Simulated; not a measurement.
## Surface bands of Al(100), 15 layers

Wanted: the surface levels of Al(100), 15 layers, and its levels against the vacuum.

Method: plane-wave DFT, PBE, built-in PAW.

The experiments to compare with:

For Al (clean (100) face, a compiled value), “Properties of real metallic surfaces: Effects of density functional semilocality and van der Waals nonlocality” (2017, arxiv:1702.08515) quotes earlier work: work function (clean (100) face, a compiled value) 4.32 eV.

### Step 1. Starting point

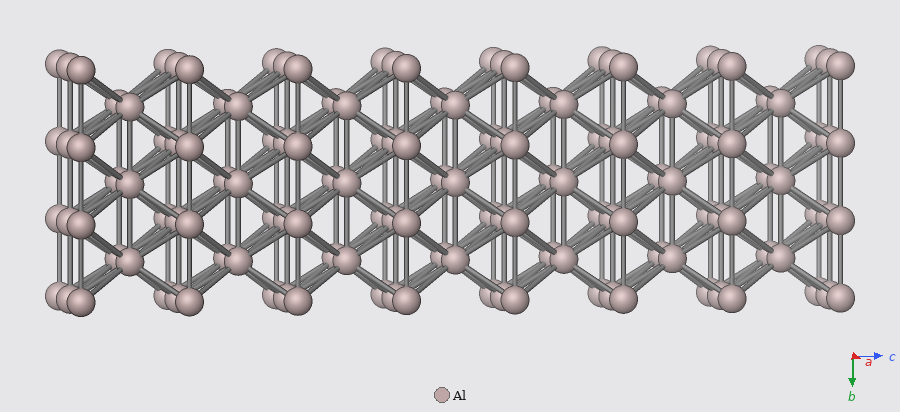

Start, viewed from the side, with the c axis across the page; aluminium light grey. 2×3×1 cells are drawn. Some periodic images of atoms are drawn too.

The cell holds 15 atoms: 15 Al. Cell: a = 2.864 Å, b = 2.864 Å, c = 46.350 Å, α = 90.0°, β = 90.0°, γ = 90.0°. Vacuum lies along c.

### Step 2. Relaxation

The structure is relaxed first, because levels and dipoles at a surface follow the positions of the outer atoms.

Input file input.yaml:

```yaml
crystal:
  lattice:
    - [2.8637824638, 0.0, 0.0]
    - [0.0, 2.8637824638, 0.0]
    - [0.0, 0.0, 46.35]
  atoms:
    - { symbol: Al, position: [0.0, 0.0, 0.1941747573] }
    - { symbol: Al, position: [0.5, 0.5, 0.2378640777] }
    - { symbol: Al, position: [0.0, 0.0, 0.2815533981] }
    - { symbol: Al, position: [0.5, 0.5, 0.3252427184] }
    - { symbol: Al, position: [0.0, 0.0, 0.3689320388] }
    - { symbol: Al, position: [0.5, 0.5, 0.4126213592] }
    - { symbol: Al, position: [0.0, 0.0, 0.4563106796] }
    - { symbol: Al, position: [0.5, 0.5, 0.5] }
    - { symbol: Al, position: [0.0, 0.0, 0.5436893204] }
    - { symbol: Al, position: [0.5, 0.5, 0.5873786408] }
    - { symbol: Al, position: [0.0, 0.0, 0.6310679612] }
    - { symbol: Al, position: [0.5, 0.5, 0.6747572816] }
    - { symbol: Al, position: [0.0, 0.0, 0.7184466019] }
    - { symbol: Al, position: [0.5, 0.5, 0.7621359223] }
    - { symbol: Al, position: [0.0, 0.0, 0.8058252427] }
kpoints:
  mp_grid: { grid: [14, 14, 1] }
hamiltonian:
  xc: pbe
scf:
  occupations: { method: fermi_dirac, width: 0.1 }
  convergence: { dr2_threshold: 1.0e-08 }
efield:
  axis: 3
  dipole_correction: true
  ramp_position: 0.97
  ramp_width: 0.06
relax:
  f_tol: 0.01
  max_steps: 60
  constraints: [{ sites: [3, 4, 5, 6, 7, 8, 9, 10, 11] }]
output:
  write_potential: true
  write_density: true
  volumetric_format: npy
```

The run is started by

```sh
dft run input.yaml --threads 2 --pin off --max-ram 3072MiB --backend cpu --events-out ev --progress --plain --runs-dir out
```

Numbers of over 12 decimals in the logs are rounded to 6 here.

Output:

```text
Engine: dft, x86_64-unknown-linux-gnu
Pseudopotentials: kind: paw
Pseudopotential: Al, paw, valence charge 3, recommended cutoff 420 eV (normal), Al.paw
Functional definition: PBE
  parameter kappa = 0.804
  parameter beta = 0.066725
  exchange = pbe_x(kappa = kappa, mu = beta*pi^2/3)
  correlation = pbe_c(beta = beta)
Crystal: 15 atoms, lattice volume = 380.128 Å³
Basis set: ecut = 420 eV, 7431 PW (Γ), exchange–correlation on 40×40×640 points (8 copies of the dense FFT grid, shifted against one another)
Bands: 38, of which v1, the nominal top of the filled ones, is band 23 counted from 1 (22 counted from 0)
Symmetry: 8 space group operations
k-points: 36 of 196
Non-local potential: Al, projectors of the file, l = 0: 2, l = 1: 2, l = 2: 1
PAW form: soft (Blöchl's): semilocal exchange-correlation on the pseudo side does not see the compensation charge
PAW one-centre angular grid: Al, 110 points (default); XC on 64 Gauss nodes
Initial density: superposition of atomic densities (neutral atoms: chi_scale 0, normalization atom), corrected by the library's trained network
Initial wavefunctions: pseudopotential atomic-orbital guess
Functional: x = pbe(κ = 0.804, μ = 0.219515), c = pbe(β = 0.066725)
SCF iter   1: F=—  HF=-8061.670585 eV  |F-HF|=—  |Δ(HF+E_count)|=         —  Δρ=1.84e-3  dr2=2.13e0  ethr=1.77e-3  p=0.000 e·Å  D=8.97e-14 V/Å  ΔV_dip=-0.00 eV  dr2_dipole=1.02e-7  V_vac-E_F(+/−)=4.03/4.03 eV  ⟨swp⟩=11.7  Hψ=8934  notcnv=0  defer=25
efield: sawtooth ramp at fractional position 0.9700 (set: `efield.ramp_position`, or a place that a band, a saddle search or an elastic batch's reference lends), width 0.0600; the density the first Hamiltonian is built on has a dipole p = 0.000 e·Å; the dipole correction subtracts the counter field D = 8.97e-14 V/Å, which shifts the + side's vacuum level by -0.00 eV against the − side's; the planar-averaged density in the ramp window peaks in size at 2.3e-5 e/Å³
preconditioner: auto → LDOS  [metal: Δε(μ)=0.001 eV  Ē_g=6.858 eV  σ=0.100 eV  W_gap=0.00  n_scr=28 (ndim 8)  ℏωp=12.8 eV  f_vac=0.292  D(μ)=6.12/eV (n_scr^D=24)  β→1.0]
SCF iter   2: F=—  HF=-8061.651095 eV  |F-HF|=—  |Δ(HF+E_count)|=   1.95e-2  Δρ=3.49e-4  dr2=1.61e-2  ethr=1.77e-3  p=-0.000 e·Å  D=-1.19e-5 V/Å  ΔV_dip=0.00 eV  dr2_dipole=1.97e-7  V_vac-E_F(+/−)=4.30/4.30 eV  ⟨swp⟩=1.4  Hψ=1691  notcnv=0  defer=40
SCF iter   3: F=—  HF=-8061.651203 eV  |F-HF|=—  |Δ(HF+E_count)|=   1.07e-4  Δρ=6.09e-5  dr2=1.21e-4  ethr=3.57e-5  p=-0.000 e·Å  D=-1.12e-7 V/Å  ΔV_dip=0.00 eV  dr2_dipole=3.58e-9  V_vac-E_F(+/−)=4.27/4.27 eV  ⟨swp⟩=1.5  Hψ=1419  notcnv=0  defer=46
SCF iter   4: F=—  HF=-8061.651247 eV  |F-HF|=—  |Δ(HF+E_count)|=   4.41e-5  Δρ=1.55e-5  dr2=2.93e-6  ethr=2.69e-7  p=0.000 e·Å  D=7.56e-8 V/Å  ΔV_dip=-0.00 eV  dr2_dipole=4.57e-11  V_vac-E_F(+/−)=4.27/4.27 eV  ⟨swp⟩=2.9  Hψ=2456  notcnv=0  defer=46
SCF iter   5: F=—  HF=-8061.652389 eV  |F-HF|=—  |Δ(HF+E_count)|=   1.14e-3  Δρ=3.91e-6  dr2=1.73e-7  ethr=6.52e-9  p=-0.000 e·Å  D=-2.95e-8 V/Å  ΔV_dip=0.00 eV  dr2_dipole=8.15e-14  V_vac-E_F(+/−)=4.27/4.27 eV  ⟨swp⟩=2.7  Hψ=2478  notcnv=0  defer=46
SCF iter   6: F=—  HF=-8061.652389 eV  |F-HF|=—  |Δ(HF+E_count)|=   2.74e-8  Δρ=1.29e-6  dr2=2.46e-8  ethr=3.84e-10  p=0.000 e·Å  D=8.24e-9 V/Å  ΔV_dip=-0.00 eV  dr2_dipole=2.81e-14  V_vac-E_F(+/−)=4.27/4.27 eV  ⟨swp⟩=2.5  Hψ=2326  notcnv=0  defer=46
SCF iter   7: F=-8061.652389 eV  HF=-8061.652389 eV  |F-HF|=8.43e-10  |Δ(HF+E_count)|=   1.82e-8  Δρ=2.08e-7  dr2=2.58e-10  ethr=2.22e-11  p=-0.000 e·Å  D=-8.62e-10 V/Å  ΔV_dip=0.00 eV  dr2_dipole=1.05e-15  V_vac-E_F(+/−)=4.27/4.27 eV  ⟨swp⟩=9.9  Hψ=8573  notcnv=0
SCF 1 converged in 7 iterations: F = -8061.652389 eV  dr2 = 2.58e-10
  greatest PAW one-centre occupation: 0.478 electrons in one spin orbital (limit 2), on the Al atom at site 0 (counted from 0), in its partial waves of l = 0
relax step   1: F+E_penalty+E_count = -8061.65238943 eV  Δ(F+E_penalty+E_count) = +0.000e0 eV  max|allowed force component| = 6.634e-2 eV/Å  Δτ_max = 0.0000 Å  (7 SCF iters, accepted)
Initial density: handed on by an earlier stage of this run
Initial wavefunctions: those handed on with the density
iter 1 solved again at ethr=6.99e-5 eV; its pass at ethr=3.10e-3 eV (dr2=3.15e-2 eV) is discarded
SCF iter   1: F=—  HF=-8061.654924 eV  |F-HF|=—  |Δ(HF+E_count)|=         —  Δρ=5.15e-4  dr2=2.95e-2  ethr=6.99e-5  p=-0.000 e·Å  D=-8.62e-10 V/Å  ΔV_dip=0.00 eV  dr2_dipole=1.54e-11  V_vac-E_F(+/−)=4.26/4.26 eV  ⟨swp⟩=1.0  Hψ=3929  notcnv=0  defer=104
efield: sawtooth ramp at fractional position 0.9700 (set: `efield.ramp_position`, or a place that a band, a saddle search or an elastic batch's reference lends), width 0.0600; the density the first Hamiltonian is built on has a dipole p = -0.000 e·Å; the dipole correction subtracts the counter field D = -8.62e-10 V/Å, which shifts the + side's vacuum level by +0.00 eV against the − side's; the planar-averaged density in the ramp window peaks in size at 1.4e-7 e/Å³
preconditioner: auto → LDOS  [metal: Δε(μ)=0.018 eV  Ē_g=6.856 eV  σ=0.100 eV  W_gap=0.05  n_scr=28 (ndim 8)  ℏωp=12.8 eV  f_vac=0.290  D(μ)=6.01/eV (n_scr^D=24)  β→1.0]
SCF iter   2: F=—  HF=-8061.653484 eV  |F-HF|=—  |Δ(HF+E_count)|=   1.44e-3  Δρ=2.13e-4  dr2=4.55e-4  ethr=6.55e-5  p=-0.000 e·Å  D=-2.53e-7 V/Å  ΔV_dip=0.00 eV  dr2_dipole=3.73e-11  V_vac-E_F(+/−)=4.27/4.27 eV  ⟨swp⟩=1.4  Hψ=1373  notcnv=0  defer=104
SCF iter   3: F=—  HF=-8061.653412 eV  |F-HF|=—  |Δ(HF+E_count)|=   7.22e-5  Δρ=4.16e-5  dr2=4.06e-5  ethr=1.01e-6  p=-0.000 e·Å  D=-3.18e-7 V/Å  ΔV_dip=0.00 eV  dr2_dipole=4.30e-11  V_vac-E_F(+/−)=4.25/4.25 eV  ⟨swp⟩=2.6  Hψ=2368  notcnv=0  defer=104
SCF iter   4: F=—  HF=-8061.654509 eV  |F-HF|=—  |Δ(HF+E_count)|=   1.10e-3  Δρ=9.93e-6  dr2=8.94e-7  ethr=9.01e-8  p=-0.000 e·Å  D=-1.26e-7 V/Å  ΔV_dip=0.00 eV  dr2_dipole=4.09e-13  V_vac-E_F(+/−)=4.25/4.25 eV  ⟨swp⟩=2.5  Hψ=1869  notcnv=0  defer=104
SCF iter   5: F=—  HF=-8061.654507 eV  |F-HF|=—  |Δ(HF+E_count)|=   1.99e-6  Δρ=2.00e-6  dr2=4.64e-8  ethr=1.99e-9  p=-0.000 e·Å  D=-1.53e-8 V/Å  ΔV_dip=0.00 eV  dr2_dipole=7.97e-15  V_vac-E_F(+/−)=4.25/4.25 eV  ⟨swp⟩=2.4  Hψ=2269  notcnv=0  defer=104
SCF iter   6: F=-8061.654507 eV  HF=-8061.654507 eV  |F-HF|=3.34e-9  |Δ(HF+E_count)|=   3.45e-8  Δρ=5.28e-7  dr2=2.31e-9  ethr=2.22e-11  p=-0.000 e·Å  D=-1.33e-8 V/Å  ΔV_dip=0.00 eV  dr2_dipole=1.55e-14  V_vac-E_F(+/−)=4.25/4.25 eV  ⟨swp⟩=10.1  Hψ=8841  notcnv=0
SCF 2 converged in 6 iterations: F = -8061.654507 eV  dr2 = 2.31e-9
relax step   2: F+E_penalty+E_count = -8061.65450675 eV  Δ(F+E_penalty+E_count) = -2.117e-3 eV  max|allowed force component| = 1.838e-2 eV/Å  Δτ_max = 0.0216 Å  (6 SCF iters, accepted)
SCF iter   1: F=—  HF=-8061.653644 eV  |F-HF|=—  |Δ(HF+E_count)|=         —  Δρ=1.13e-4  dr2=1.41e-3  ethr=3.25e-5  p=-0.000 e·Å  D=-1.33e-8 V/Å  ΔV_dip=0.00 eV  dr2_dipole=1.28e-12  V_vac-E_F(+/−)=4.25/4.25 eV  ⟨swp⟩=2.6  Hψ=2708  notcnv=0  defer=104
efield: sawtooth ramp at fractional position 0.9700 (set: `efield.ramp_position`, or a place that a band, a saddle search or an elastic batch's reference lends), width 0.0600; the density the first Hamiltonian is built on has a dipole p = -0.000 e·Å; the dipole correction subtracts the counter field D = -1.33e-8 V/Å, which shifts the + side's vacuum level by +0.00 eV against the − side's; the planar-averaged density in the ramp window peaks in size at 2.2e-7 e/Å³
preconditioner: auto → LDOS  [metal: Δε(μ)=0.026 eV  Ē_g=6.858 eV  σ=0.100 eV  W_gap=0.07  n_scr=28 (ndim 8)  ℏωp=12.8 eV  f_vac=0.291  D(μ)=6.04/eV (n_scr^D=24)  β→1.0]
SCF iter   2: F=—  HF=-8061.653579 eV  |F-HF|=—  |Δ(HF+E_count)|=   6.52e-5  Δρ=4.75e-5  dr2=2.05e-5  ethr=3.12e-6  p=-0.000 e·Å  D=-5.98e-8 V/Å  ΔV_dip=0.00 eV  dr2_dipole=7.94e-12  V_vac-E_F(+/−)=4.25/4.25 eV  ⟨swp⟩=1.2  Hψ=1683  notcnv=0  defer=104
SCF iter   3: F=—  HF=-8061.654689 eV  |F-HF|=—  |Δ(HF+E_count)|=   1.11e-3  Δρ=9.04e-6  dr2=1.70e-6  ethr=4.56e-8  p=0.000 e·Å  D=1.11e-7 V/Å  ΔV_dip=-0.00 eV  dr2_dipole=2.14e-11  V_vac-E_F(+/−)=4.26/4.26 eV  ⟨swp⟩=2.8  Hψ=2641  notcnv=0  defer=104
SCF iter   4: F=—  HF=-8061.654686 eV  |F-HF|=—  |Δ(HF+E_count)|=   2.65e-6  Δρ=2.01e-6  dr2=3.94e-8  ethr=3.79e-9  p=0.000 e·Å  D=5.35e-8 V/Å  ΔV_dip=-0.00 eV  dr2_dipole=5.17e-12  V_vac-E_F(+/−)=4.26/4.26 eV  ⟨swp⟩=2.3  Hψ=1822  notcnv=0  defer=104
SCF iter   5: F=-8061.654686 eV  HF=-8061.654686 eV  |F-HF|=3.09e-9  |Δ(HF+E_count)|=   2.43e-8  Δρ=4.24e-7  dr2=1.82e-9  ethr=2.22e-11  p=0.000 e·Å  D=9.08e-9 V/Å  ΔV_dip=-0.00 eV  dr2_dipole=4.78e-14  V_vac-E_F(+/−)=4.26/4.26 eV  ⟨swp⟩=10.0  Hψ=8909  notcnv=0
SCF 3 converged in 5 iterations: F = -8061.654686 eV  dr2 = 1.82e-9
relax step   3: F+E_penalty+E_count = -8061.65468611 eV  Δ(F+E_penalty+E_count) = -1.794e-4 eV  max|allowed force component| = 1.195e-4 eV/Å  Δτ_max = 0.0051 Å  (5 SCF iters, accepted)
NSCF: frozen V_eff on 36 k-points
the search or the solves at the SCF's close seem to have found levels that the self-consistency loop had missed (the run counts 6). By its estimate they hold under 1e-12 electrons; where the run keeps them, the occupations were computed again with them
WARN: The output density's exchange-correlation potential varies sharply where the density is thin. Do not read a vacuum level from v_tot or v_xc, or from such a field of the output density. On a cell that repeats whose density bears no net charge and no dipole along the vacuum's axis use v_es (v_loc + v_h of the components); under efield.dipole_correction with no amplitude use v_es + v_field, which holds any externa [...]
SCF converged after 5 iterations
Free energy (F): -8061.654686 eV
Harris-Foulkes:  -8061.654686 eV  (|F-HF|=3.09e-9)
Internal energy: -8061.452692 eV  (E = F + TS)
E sigma→0 (E₀):  -8061.553689 eV
Entropy (-TS):   -0.201994 eV (-13.466 meV/atom)
Fermi energy:    3.719130 eV
Dipole field:    D = 0.000000 V/Å  (p = 0.000000 e·Å, saw-weighted, corrected)
Work function:   Φ+ = 4.2557 eV   Φ− = 4.2557 eV
Levels:          The Fermi level and band energies are counted from a zero that moves with the ramp; work functions are not
--- Per-component energies (eV) ---
  E_band       = -26.201410
  E_kinetic    = 335.025530
  E_local      = -20345.695011  (includes V_loc(G=0)·N_el)
  E_nonlocal   = 155.185660
  E_hartree    = 10156.724446
  E_xc         = -592.405727
  E_vxc        = -429.556755  (∫ρ·V_xc dr)
  E_paw        = -7009.678509  (= ΣΔE_a)
  E_vpaw       = -54.606204  (= ΣTr[D̂ρ^β])
  E_aug_tail   = -0.000033  (compensation charges beyond the density's cutoff)
  E_efield     = 0.000000  (sawtooth field / dipole correction)
  E_vefield    = 0.000000  (∫n·V_field dr)
  E_ewald      = 9239.390952
  E_smearing   = -0.201994  (= −TS)
  E_closure    = -0.000000  (closes the sum)
  Σ components = -8061.654686   (vs F -8061.654686, Δ=0.00e0)
--- Forces (eV/Å), atoms counted from 1 ---
  atom   1  Al    -0.00000000     0.00000000    -0.00000323
  atom   2  Al    -0.00000000     0.00000000    -0.00006159
  atom   3  Al     0.00000000     0.00000000    -0.00011951
  atom   4  Al    -0.00000000     0.00000000     0.07281966
  atom   5  Al     0.00000000     0.00000000    -0.03716383
  atom   6  Al    -0.00000000     0.00000000     0.01020101
  atom   7  Al     0.00000000     0.00000000    -0.01378813
  atom   8  Al     0.00000000     0.00000000    -0.00000013
  atom   9  Al    -0.00000000     0.00000000     0.01378823
  atom  10  Al    -0.00000000     0.00000000    -0.01020102
  atom  11  Al     0.00000000     0.00000000     0.03716380
  atom  12  Al    -0.00000000     0.00000000    -0.07281961
  atom  13  Al     0.00000000     0.00000000     0.00011942
  atom  14  Al     0.00000000     0.00000000     0.00006154
  atom  15  Al    -0.00000000     0.00000000     0.00000331
  max |Σ_I F_I| component: 8.11e-8 eV/Å
--- Band table (eV; the first three rows and the last of 36) ---
  k-point 0: bands = [... 19 lower, 6.0639, 6.9860, 7.6582, 7.9565, 8.7160, 8.7809, 8.9812, 9.0926, ... 11 higher]
  k-point 1: bands = [... 19 lower, 6.1447, 7.0662, 7.2945, 7.3999, 7.5845, 7.7195, 7.8656, 8.0176, ... 11 higher]
  k-point 2: bands = [... 19 lower, 5.3333, 5.4514, 5.7015, 5.8083, 6.1616, 6.4418, 6.5707, 6.9926, ... 11 higher]
  k-point 35: bands = [... 19 lower, 2.5338, 2.6969, 2.7415, 3.0021, 3.0502, 3.0502, 3.0896, 3.3460, ... 11 higher]
--- Relaxed structure (3 steps of the walk, 3 accepted, 0 SCFs on fresh bases) ---
  F+E_penalty+E_count = -8061.65468611 eV   max|allowed force component| = 1.195e-4 eV/Å
  atoms:
    - { symbol: Al, position: [0.0, 0.0, 0.193818] }
    - { symbol: Al, position: [0.5, 0.5, 0.238045] }
    - { symbol: Al, position: [0, 0.0, 0.281869] }
    - { symbol: Al, position: [0.5, 0.5, 0.325243] }
    - { symbol: Al, position: [0.0, 0.0, 0.3689320388] }
    - { symbol: Al, position: [0.5, 0.5, 0.4126213592] }
    - { symbol: Al, position: [0.0, 0.0, 0.4563106796] }
    - { symbol: Al, position: [0.5, 0.5, 0.500000] }
    - { symbol: Al, position: [0.0, 0.0, 0.5436893204] }
    - { symbol: Al, position: [0.5, 0.5, 0.5873786408] }
    - { symbol: Al, position: [0.0, 0.0, 0.631068] }
    - { symbol: Al, position: [0.5, 0.5, 0.6747572816] }
    - { symbol: Al, position: [0, 0.0, 0.718131] }
    - { symbol: Al, position: [0.5, 0.5, 0.761955] }
    - { symbol: Al, position: [0, 0.0, 0.806182] }
```

The job ended after 85 s (2 threads of AMD EPYC 7R43, shared host; peak memory 0.78 GiB; 2.7 min of CPU time).

Relaxation path:

```tsv
step	energy less that of the first step (eV)	largest force component (eV/Å)
1	0.0000	0.0663
2	-0.0021	0.0184
3	-0.0023	0.0001
```

Forces are held to the 8 operations that the run works with; a distortion that breaks them can't arise in this run.

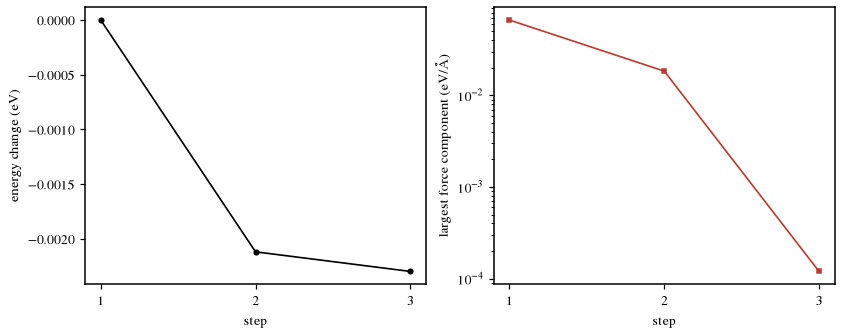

Energy and largest force along the relaxation.

The atoms that moved most (Å):

```tsv
atom	dx	dy	dz	length
Al1	0.000	0.000	-0.017	0.017
Al15	0.000	0.000	0.017	0.017
Al13	0.000	0.000	-0.015	0.015
Al3	0.000	0.000	0.015	0.015
Al14	0.000	0.000	-0.008	0.008
Al2	0.000	0.000	0.008	0.008
```

This step gave:

```yaml
energy_at_zero_smearing: -8061.5537 eV
work_function_upper_face: 4.256 eV
```

The relaxation took 3 steps and lowered the energy by 0.0023 eV; the largest force on the free atoms ends at 1.2e-4 eV/Å.

The work function of the upper face is 4.26 eV.

(Part 1 of 2 ends here.)

[Logs are printed without paths, hosts, clocks, repeated set-up lines and the standing remarks that a program may print on its own settings, such as how far it seeks lower states.]

[Hosts, paths, dates, database ids (printed as entryN), source tags and the programs' standing remarks are cut or masked in the printed files.]

[Maps of the electrostatic potential energy from the program leave out the sawtooth potential of an applied field or a dipole correction, so their vacuum need not be flat; planar profiles and work functions include it.]
